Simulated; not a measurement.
# CdS (P6_3mc): I_S, q = −1, part 2 of 2

How does the lattice of CdS (P6_3mc) respond to I_S at charge −1, and which states lie at the filling edge? The model is a cell of 72 host atoms with 1 S taken out and 1 I put in.

Plane-wave PAW DFT, r2SCAN; relaxation and single points of a defect supercell at fixed charge in a uniform background.

So far: The starting structure; Geometry, r2SCAN.

### Step 3. Single point on the relaxed structure

Level of this step: plane-wave PAW DFT, r2SCAN; single point of a charged defect supercell on the structure relaxed with r2SCAN; PAW set soft_1.

Defect states can disperse in a cell of this size, so the energy is taken again at a 2×2×2 shifted mesh, on the relaxed structure. This run also reports how far each state near the gap is spread, and the spin density at the nuclei.

The sampling is now a 2×2×2 shifted mesh.

Contents of qm1_M2.point/input.yaml:

```yaml
crystal:
  checkpoint: "../qm1_M2.relax.run"
  host: checkpoint
total_charge: -1
basis:
  ecutwfc: 500
  xc_grid: 2
hamiltonian:
  xc: r2scan
  pseudopotentials: { kind: paw, paw: { folder: soft_1 } }
kpoints:
  mp_grid: { grid: [2, 2, 2], shift: [0.5, 0.5, 0.5] }
magnetization:
  spin_polarized: true
  initial_magnetization: 2
  spin_locking: { lock_magnetization: hard }
scf:
  occupations: { method: fermi_dirac, width: 0.01 }
  max_iter: 60
output:
  forces: true
  eigenvalues: true
  charged_corrections:
    epsilon: [6.29, 6.29, 6.38]
    static_epsilon: [9.82, 9.82, 10.49]
    defect_position: [0.555556, 0.444444, 0.438447]
  eigenstates: { localisation: true }
  populations: true
  efg: {}
checkpoint:
  read: "../qm1_M2.relax.run"
  write: "../qm1_M2.point.run"
  compress: false
  write_wavefunctions: false
  write_every: 100000
```

Run with:

```sh
$ dft run input.yaml --threads 32 --pin off --max-ram 56524MiB --backend cuda --events-out ev --progress --plain --runs-dir out --max-vram 78GiB
```

Numbers of over 12 decimals in the logs are rounded to 6 here.

Output:

```text
[...]
crystal.checkpoint: the structure is that of <dir>, a `relax` run, at its step 13: its result, under r2scan at a charge of -1 e; 72 atoms read, 0 with a starting moment; crystal.structure_sha256 for this input is
Cd, I: output.efg is read without spin–orbit coupling, which moves field gradients at and beside such atoms by some per cent and up to a factor of two; PAW files take it under magnetization.noncollinear and magnetization.spin_orbit
[...]
Crystal: 72 atoms, lattice volume = 1829.073 Å³
Basis set: ecut = 500 eV, 46549 PW (Γ), exchange–correlation on 192×192×200 points (8 copies of the dense FFT grid, shifted against one another)
Bands: 570, of which v1, the nominal top of the filled ones, is band 474 counted from 1 (473 counted from 0)
Symmetry: 1 space group operations
[...]
k-points: 4 of 8 (time reversal used)
[...]
Stability of the state it starts from, as read at its close in the collinear treatment: not read, because the mixer in use, unlike msr1, does not test its closes by its own steps (another_mixer); its run was given moments
Starting moments: Σ|m| = 2 μB on 72 of 72 sites; this step starts from the density that it was given
[...]
SCF 1 converged in 11 iterations: F = -336935.258355 eV  dr2 = 1.06e-8
[...]
SCF converged after 11 iterations
[...]
--- Löwdin populations: 72 sites ---
  site symbol       q [e]    m [muB]
     0     Cd     18.7120     0.0182
     1     Cd     18.7167     0.0178
     2      S      7.1272     0.0856
  [... 7 atoms left out ...]
    10      S      7.1210     0.0141
  [... 18 atoms left out ...]
    29     Cd     19.0233     0.3243
  [... 2 atoms left out ...]
    32     Cd     18.7471     0.0241
  [... 1 atom left out ...]
    34      I     17.5501     0.0102
    35      S      7.1206     0.0126
  [... 1 atom left out ...]
    37     Cd     18.7400     0.0170
  [... 20 atoms left out ...]
    58      S      7.1196     0.0142
    59      S      7.1200     0.0132
  [... 1 atom left out ...]
    61     Cd     18.7462     0.0230
  [... 10 atoms left out ...]
  spilling = 0.007208 (of n_electrons = 948.000000)
```

The job ended after 17 s (1 × NVIDIA GB200 with 32 threads of Arm Neoverse V2, shared host; peak memory 6 GiB).

Under r2SCAN at a 2×2×2 shifted mesh the largest force component on this structure is 0.06 eV/Å.

States next to the filling edge at the first k-point, on the run's own zero (eigenstates.tsv). The participation number counts the atoms that a state is spread over, of 72; bands count from 0.

```csv
spin,band,energy (eV),occupation,participation,largest share on,share
down,467,6.017,1.00,42.6,S47,0.04
down,468,6.026,1.00,45.3,S3,0.04
down,469,6.051,1.00,43.6,S16,0.04
down,470,6.070,1.00,36.4,S27,0.08
down,471,6.206,1.00,47.4,S32,0.04
down,472,6.250,1.00,44.3,S27,0.06
down,473,9.087,0.00,59.5,Cd30,0.06
down,474,9.528,0.00,26.9,Cd30,0.15
down,475,9.733,0.00,58.5,Cd38,0.03
down,476,9.925,0.00,57.8,Cd33,0.04
down,477,10.094,0.00,55.9,Cd30,0.05
up,469,6.029,1.00,42.7,S16,0.04
up,470,6.043,1.00,38.7,S27,0.07
up,471,6.183,1.00,48.1,S7,0.03
up,472,6.224,1.00,47.4,S27,0.05
up,473,8.752,1.00,12.0,Cd30,0.25
up,474,9.253,1.00,56.1,Cd30,0.06
up,475,9.695,0.00,58.8,Cd38,0.03
up,476,9.839,0.00,55.7,Cd33,0.04
up,477,10.011,0.00,60.4,Cd58,0.03
up,478,10.223,0.00,48.1,Cd33,0.07
up,479,10.249,0.00,53.2,Cd62,0.07
```

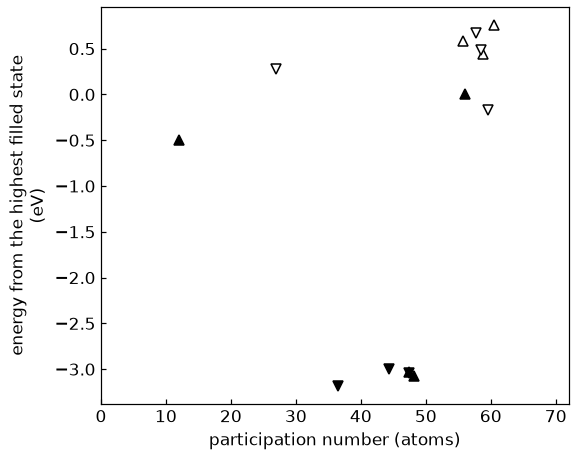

States next to the filling edge at the first k-point: energy against spread. Filled marks are occupied, open marks empty; triangles up and down are the spins.

Under r2SCAN at the first k-point of a 2×2×2 shifted mesh, the highest filled state is spin up, spread over 56 of 72 atoms, and the lowest empty one, 0.17 eV below it, is spin down, spread over 60 of 72 atoms.

Löwdin populations of the atoms near the centre, and their excess over far atoms of the same element, which can also hold differences between inequivalent host sites (the log counts sites from 0):

```csv
atom,distance from the centre (Å),electrons,excess
I35,0.25,17.550,-
Cd62,2.82,18.746,0.024
Cd38,2.82,18.740,0.018
Cd33,2.89,18.747,0.025
Cd30,3.74,19.023,0.301
S36,4.17,7.121,-0.003
S60,4.19,7.120,-0.004
S59,4.19,7.120,-0.004
```

The largest moments in the atoms' spheres: Cd30 0.11, S3 0.07, S27 0.07, S32 0.05, S19 0.04, S48 0.03 μB.

Isotropic hyperfine couplings from the contact spin densities (Fermi contact term with core polarisation, no dipolar part), the largest:

```csv
atom,isotope,distance from the centre (Å),contact spin density (e/Å³),A (MHz)
Cd30,111Cd,3.74,30.8,-2173.9
Cd37,111Cd,4.26,4.50,-317.2
Cd57,111Cd,4.92,2.42,-170.8
Cd69,111Cd,5.97,2.41,-170.1
Cd65,111Cd,4.91,2.36,-166.2
Cd33,111Cd,2.89,2.14,-151.2
Cd41,111Cd,4.90,2.10,-148.1
Cd58,111Cd,6.43,2.09,-147.4
Cd9,111Cd,4.90,2.06,-145.2
Cd62,111Cd,2.82,2.03,-143.3
```

From the caveats of place-levels on the r2SCAN run of this state at a 2×2×2 shifted mesh, each cut to its opening words:

- charge −1 (2 μB): it parts from the run at its places by a charge that spreads by about 3.5 Å along one vector (1.9 Å or more is wide), by its potential at epsilon [6.29, 6.29, [...]
- charge −1 (2 μB): its displacements don't fall off away from the defect: farther atoms stand 0.027 Å off the host's places
- charge −1 (2 μB): its moments are held at its close (magnetization.spin_locking), by a field of 0.313 eV a Bohr magneton, and its energy and levels are of the state that this [...]
- charge −1 (2 μB): flagged: stability check not made

### Step 4. Summary of results

```
charge                                                                 : −1
total moment                                                           : 2.00 μB, locked in the input
energy over the lowest state of this charge, uncorrected               : 0.65 eV
energy gained in the first finished relaxation of this state as set up : 2.76 eV, from the randomly displaced start
largest displacement from the ideal sites                              : 1.19 Å
neighbours of I35                                                      : Cd 2.92, Cd 2.93, Cd 2.96, Cd 3.49, S 3.99, S 4.02, S 4.06 Å
move of I35 off its site                                               : 0.25 Å
highest filled state at the first k-point                              : spin up, spread over 56 of 72 atoms
lowest empty state at the first k-point                                : 0.17 eV below it, spin down, spread over 60 of 72 atoms
```

At charge −1 the cell relaxes by 2.76 eV from its start (a figure that depends in part on that start) in its first finished relaxation; after the last one (r2SCAN) atoms stand up to 1.19 Å from the ideal sites; at the first k-point the highest filled state is spread over 56 of 72 atoms and the lowest empty one lies 0.17 eV below it. place-levels (r2SCAN) holds charge −1 at 0 μB (lowest) and 2 μB (0.68 eV over the lowest), and puts (0/−1) at 1.64 eV (with band filling) above the valence top, with a gap of 1.63 eV. Another run of this charge, with another spin or start, lies 0.65 eV lower under r2SCAN at a 2×2×2 shifted mesh, so this is not the ground state. The energy fell by 2.764 eV from the randomly displaced start; against the sites as typed, Cd30 ends farthest off, by 1.19 Å, once the mean shift is taken out. Under r2SCAN the spin or a carrier reads as spread out; as far as it is, those hyperfine couplings shrink as the cell grows and aren't those of a centre alone. Limits: r2SCAN makes the gap too small and tends to spread out bound carriers; spin–orbit coupling, which can matter with heavy atoms, is left out.

[Logs are printed without paths, hosts, clocks, repeated set-up lines and the standing remarks that a program may print on its own settings, such as how far it seeks lower states.]

[Hosts, paths, dates, database ids (printed as entryN), source tags and the programs' standing remarks are cut or masked in the printed files.]

[A defect's name tells the site on which it was built; relaxed atoms can leave that site.]

[For some hosts the program warned that the k-mesh of the response run may be too coarse for force constants and the static dielectric constant; such warnings are not shown here.]
